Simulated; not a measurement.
**Spin Hall response of V3Pt**

How well does V3Pt turn a charge current into a spin current?

Calculated with an electronic-structure code; LDA, plane waves, spinors with spin–orbit coupling; Wannier interpolation.

### Step 1. The structure

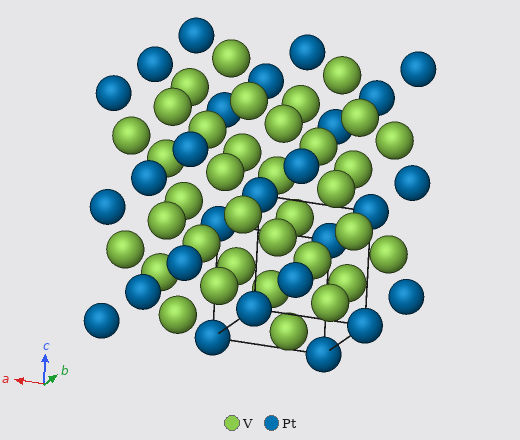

The cell as given, from a free direction (vanadium green, platinum blue). 2×2×2 cells are drawn. Some periodic images of atoms are drawn too.

Coordinates:

```cif
data_structure
_symmetry_space_group_name_H-M 'Pm-3m'
_symmetry_Int_Tables_number 221
_cell_length_a 3.9180
_cell_length_b 3.9180
_cell_length_c 3.9180
_cell_angle_alpha 90.000
_cell_angle_beta 90.000
_cell_angle_gamma 90.000
_cell_volume 60.14
loop_
_atom_site_label
_atom_site_type_symbol
_atom_site_symmetry_multiplicity
_atom_site_Wyckoff_symbol
_atom_site_fract_x
_atom_site_fract_y
_atom_site_fract_z
_atom_site_occupancy
V1 V 3 c 0.00000 0.50000 0.50000 1
Pt1 Pt 1 a 0.00000 0.00000 0.00000 1
```

The cell is taken from the Crystallography Open Database. 

### Step 2. SCF on spinors

Without spin–orbit coupling the anomalous Hall conductivity of a collinear magnet vanishes, so the run uses two-component states. It also sets the energy scale for the windows of the Wannier step. With the coupling on, the direction of the moments lowers the symmetry and decides which components may be finite. A path through the zone is solved too, as a test for the model.

Starting order: parallel moments, majority spin along (0.00, 0.00, 1.00).

input.yaml reads:

```yaml
crystal:
  lattice:
    - [3.918, 0.0, 0.0]
    - [0.0, 3.918, 0.0]
    - [0.0, 0.0, 3.918]
  atoms:
    - { symbol: V, position: [0.0, 0.5, 0.5], spin: 1.5, spin_axis: [0.0, 0.0, 1.0] }
    - { symbol: V, position: [0.5, 0.0, 0.5], spin: 1.5, spin_axis: [0.0, 0.0, 1.0] }
    - { symbol: V, position: [0.5, 0.5, 0.0], spin: 1.5, spin_axis: [0.0, 0.0, 1.0] }
    - { symbol: Pt, position: [0.0, 0.0, 0.0], spin: 0.6, spin_axis: [0.0, 0.0, 1.0] }
kpoints:
  mp_grid: { grid: [6, 6, 6] }
  band_path:
    path:
      - [0.0, 0.0, 0.0]
      - [0.0, 0.5, 0.0]
      - [0.5, 0.5, 0.0]
      - [0.0, 0.0, 0.0]
      - [0.5, 0.5, 0.5]
      - [0.0, 0.5, 0.0]
    npoints: 15
scf:
  occupations: { method: fermi_dirac, width: 0.05 }
  n_extra_bands: 49
  max_iter: 120
hamiltonian:
  xc: lda
  pseudopotentials: { kind: nc_fr }
magnetization:
  noncollinear: true
  spin_orbit: true
basis:
  ecutwfc: 910.0
output:
  write_bands: true
  eigenvalues: true
checkpoint:
  write: ck
```

Launch:

```sh
$ dft run input.yaml --threads 2 --pin off --max-ram 5120MiB --backend cpu --events-out ev --progress --plain --runs-dir out
```

The log of the run:

```text
Error: no pseudopotential record for V at <dir> Nothing was run.
  By this build's list the table `kind: nc_fr`, `accuracy: standard` of `hamiltonian.pseudopotentials` has no V in this build's library.
Fix: name a record of your own for V alone.
  For LDA this build's library has no other record for V that a `kind: nc_fr` deck can take. What follows is what a deck of another `kind` or functional would find; either is another calculation.
  For LDA it has V in tables that a scalar-relativistic kind selects in `hamiltonian.pseudopotentials`:
    kind: nc       accuracy: standard or stringent
    kind: paw      source: jth
  For PBE (`xc_functional: pbe` under `hamiltonian.pseudopotentials`) it has V under
    kind: nc_fr    accuracy: standard or stringent
    kind: paw_fr   source: dft (records made by j only under `magnetization.spin_orbit: true`) (the limits of `source: dft`: that key's Limitations)
  For PBEsol (`xc_functional: pbesol` under `hamiltonian.pseudopotentials`) it has V under
    kind: nc_fr    accuracy: standard or stringent
  To change V alone, name a record of the deck's `kind` under `hamiltonian.pseudopotentials.paw`, as `V: <path>` (`python -m dft.pseudopotential add <file.upf> <file.paw>` makes one from a UPF file).
  `python` is the interpreter of the environment that holds the engine's wheel, or a checkout's `.venv/bin/python`.
```

It took 0.03 s on 2 threads of Arm Neoverse V2, shared host; peak memory 0.064 GiB.

The run ended with an error.

The program's message: “Error: no pseudopotential record for V at <dir> Nothing was run.”

### Step 3. Results

| Item | Value |
| --- | --- |
| Hall conductivities | none obtained |

In words: The self-consistent run ended with an error, so no Wannier model was built.

[Logs and program files are shortened in this print: banners, set-up blocks, solver, clock and traceback lines can be left out without a mark of their own.]

[Logs are printed without paths, hosts, clocks, repeated set-up lines and the standing remarks that a program may print on its own settings, such as how far it seeks lower states.]

[Hosts, paths, dates, database ids (printed as entryN), source tags and the programs' standing remarks are cut or masked in the printed files.]

[Where a cell is said to come from a database of computed structures, the database is the Materials Project.]

[Lattice constants of own cells that a recipe calls measured were typed without a cited source.]
